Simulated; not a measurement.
## Energy of BiF$_{3}$ along a strain of the cell

System: BiF$_{3}$ (I4/mmm, 4 atoms in the cell).
Method: DFT LDA, scalar-relativistic, plane waves, PAW, no spin polarisation.

The 5 runs differ only in the geometry, by a strain of the cell at fixed fractional positions. Against run 3, the strain is εxx = η and εyy = η. The structure derives from an entry of the Crystallography Open Database.

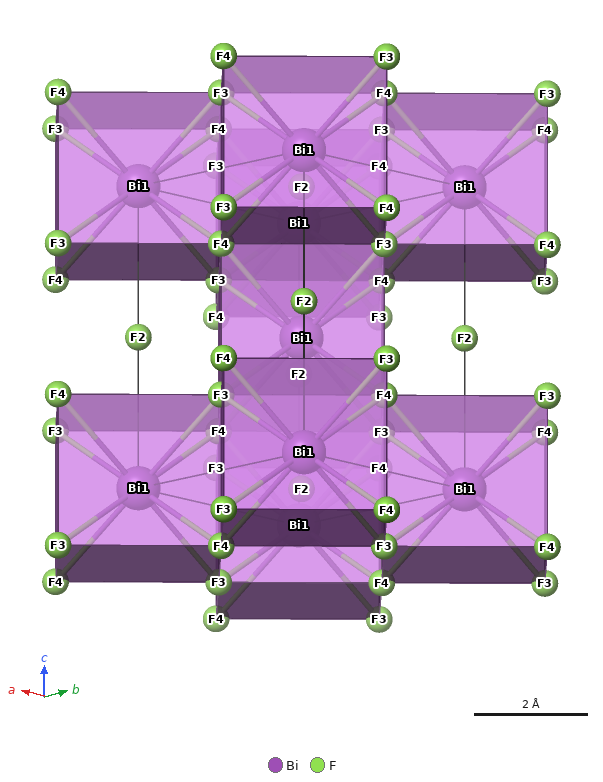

Figure 1. The structure of run 3 (polyhedral view of the cell 2 times as large as that of the calculation, set on its symmetry axes, seen at an oblique angle; polyhedra are completed across the faces of the cell; atoms are numbered from 1 in the order of the input).

## Input of run 3
```yaml
crystal:
  lattice:
    - [0.0, 2.89265, 2.7480175]
    - [2.89265, 0.0, 2.7480175]
    - [2.89265, 2.89265, 0.0]
  atoms:
    - { symbol: Bi, position: [0.0, 0.0, 0.0] }
    - { symbol: F, position: [0.5, 0.5, 0.5] }
    - { symbol: F, position: [0.25, 0.25, 0.25] }
    - { symbol: F, position: [0.75, 0.75, 0.75] }
basis:
  ecutwfc: 420
kpoints:
  mp_grid: { grid: [8, 8, 8] }
hamiltonian:
  xc: lda
scf:
  occupations: { method: gaussian, width: 0.05 }
output:
  forces: true
  stress: true
  eigenvalues: true
```

Lattice vectors (Å) and fractional positions of run 3:
```
   0.000000    2.892650    2.748018
   2.892650    0.000000    2.748018
   2.892650    2.892650    0.000000
Bi  0.000000  0.000000  0.000000
F   0.500000  0.500000  0.500000
F   0.250000  0.250000  0.250000
F   0.750000  0.750000  0.750000
```

Run 4 differs from it as follows:
```diff
-    - [0.0, 2.89265, 2.7480175]
-    - [2.89265, 0.0, 2.7480175]
-    - [2.89265, 2.89265, 0.0]
+    - [0.0, 2.96496625, 2.7480175]
+    - [2.96496625, 0.0, 2.7480175]
+    - [2.96496625, 2.96496625, 0.0]
```

## Results, with one run withheld

| run | strain parameter η (%) | free energy per atom, from the lowest run given (meV) | pressure (GPa) | gap on the mesh (eV) |
| --- | --- | --- | --- | --- |
| 1 | −5.0000 | 27.52 | 13.18 | 4.69 |
| 2 | −2.5000 | 0.00 | 2.90 | 4.37 |
| 3 | 0.0000 | 2.97 | −5.01 | 4.07 |
| 4 | 2.5000 | ? | ? | ? |
| 5 | 5.0000 | 77.85 | −15.56 | 3.54 |

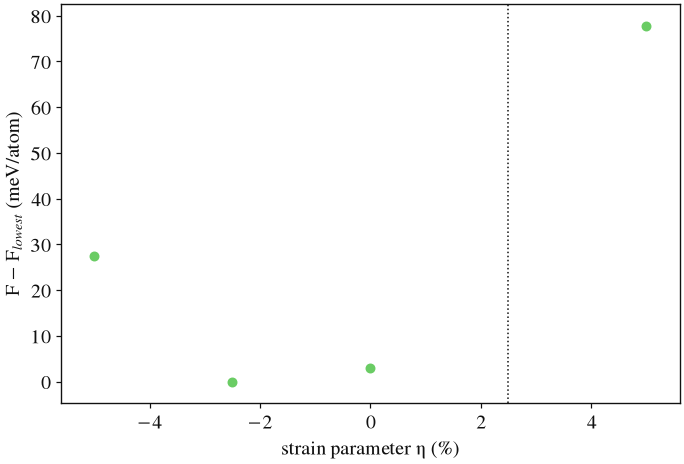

Figure 2. Free energy per atom of the runs given; the dotted line marks run 4.

Fit the runs given and predict run 4.

A quadratic polynomial in the coordinate, fitted to the 4 runs given, misses them by at most 1.64 meV per atom. With x = η + 0.6250, it reads F = −0.66294 + 2.578 x + 2.0296 x² (meV per atom). At run 4 it gives 27.21 meV per atom, and the run itself gives 30.57. The fit has its minimum at η = −1.2601 %. So low a polynomial doesn't follow these energies more closely. The gap on the mesh goes, without turning, from 4.69 eV in run 1 to 3.54 eV in run 5; run 4 has 3.79 eV. These are gaps of this functional on this mesh, which can miss the band edges; they aren't the measured gap.

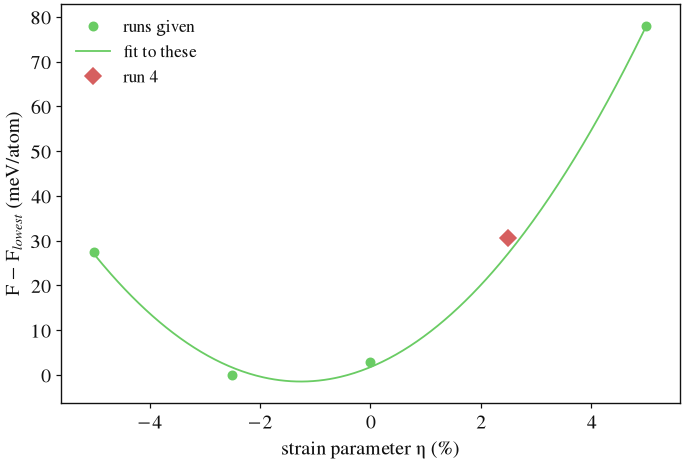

Figure 3. The fit and the withheld run.

## Output, shortened to warnings, some set-up lines, iterations and results (run 4)
```
Basis set: ecut = 420 eV, 925 PW (Γ)
Symmetry: 16 space group operations
k-points: 59 of 512
Initial density: superposition of atomic densities (neutral atoms: chi_scale 0, normalization atom), corrected by the library's trained network
[...]
SCF iter   1: F=—  HF=-14467.742722 eV  |F-HF|=—  |Δ(HF+E_count)|=         —  Δρ=2.41e-2  dr2=2.10e-1  ethr=1.77e-3  ⟨swp⟩=5.9  Hψ=5943  notcnv=0
SCF iter   2: F=—  HF=-14467.689636 eV  |F-HF|=—  |Δ(HF+E_count)|=   5.31e-2  Δρ=4.34e-3  dr2=1.11e-2  ethr=5.83e-4  ⟨swp⟩=2.6  Hψ=2584  notcnv=0
SCF iter   3: F=—  HF=-14467.686349 eV  |F-HF|=—  |Δ(HF+E_count)|=   3.29e-3  Δρ=1.46e-3  dr2=1.09e-3  ethr=3.07e-5  ⟨swp⟩=1.2  Hψ=1397  notcnv=0
SCF iter   4: F=—  HF=-14467.685954 eV  |F-HF|=—  |Δ(HF+E_count)|=   3.95e-4  Δρ=1.19e-4  dr2=2.31e-6  ethr=3.04e-6  ⟨swp⟩=2.4  Hψ=1714  notcnv=0
SCF iter   5: F=—  HF=-14467.685942 eV  |F-HF|=—  |Δ(HF+E_count)|=   1.21e-5  Δρ=3.32e-5  dr2=1.61e-7  ethr=6.42e-9  ⟨swp⟩=2.0  Hψ=2352  notcnv=0
SCF iter   6: F=-14467.685942 eV  HF=-14467.685942 eV  |F-HF|=2.68e-9  |Δ(HF+E_count)|=   7.11e-8  Δρ=4.65e-6  dr2=4.14e-9  ethr=2.78e-10  ⟨swp⟩=6.7  Hψ=6161  notcnv=0
SCF 1 converged in 6 iterations: F = -14467.685942 eV  dr2 = 4.14e-9
SCF converged after 6 iterations
Free energy (F): -14467.685942 eV
Harris-Foulkes:  -14467.685942 eV  (|F-HF|=2.68e-9)
Internal energy: -14467.685942 eV  (E = F + TS)
E sigma→0 (E₀):  -14467.685942 eV
Fermi energy:    9.842911 eV
--- Per-component energies (eV) ---
  E_band       = -110.385935
  E_kinetic    = 912.791294
  E_local      = -2560.351880  (includes V_loc(G=0)·N_el)
  E_nonlocal   = 795.595951
  E_hartree    = 839.583958
  E_xc         = -385.064854
  E_vxc        = -448.034595  (∫ρ·V_xc dr)
  E_paw        = -10913.951925  (= ΣΔE_a)
  E_vpaw       = -489.559759  (= ΣTr[D̂ρ^β])
  E_aug_tail   = 0.005409  (compensation charges beyond the density's cutoff)
  E_ewald      = -3156.628767
  E_core_change = 0.334870  (= ΣΔE_core)
  E_smearing   = -0.000000  (= −TS)
  E_closure    = -0.000000  (closes the sum)
  Σ components = -14467.685942   (vs F -14467.685942, Δ=0.00e0)
--- Forces (eV/Å), atoms counted from 1 ---
  atom   1  Bi    -0.00000000     0.00000000     0.00000000
  atom   2  F      0.00000000    -0.00000000     0.00000000
  atom   3  F     -0.00000000     0.00000000     0.00000000
  atom   4  F     -0.00000000     0.00000000     0.00000000
  max |Σ_I F_I| component: 5.55e-17 eV/Å
--- Stress (GPa, compression-positive) ---
      -10.382974       0.000000       0.000000
        0.000000     -10.382974      -0.000000
        0.000000       0.000000     -12.338114
  P = ⅓ Tr σ = -11.0347 GPa (-110.347 kbar)
```

Notes: Spin–orbit coupling is left out, which matters for Bi.

Time and hardware: 5 timed runs behind this (LDA single point; inputs of 4 atoms) took 0.8 to 1.6 s of wall time each (median 1.6 s), on one thread (processor not recorded). The program was a development build.
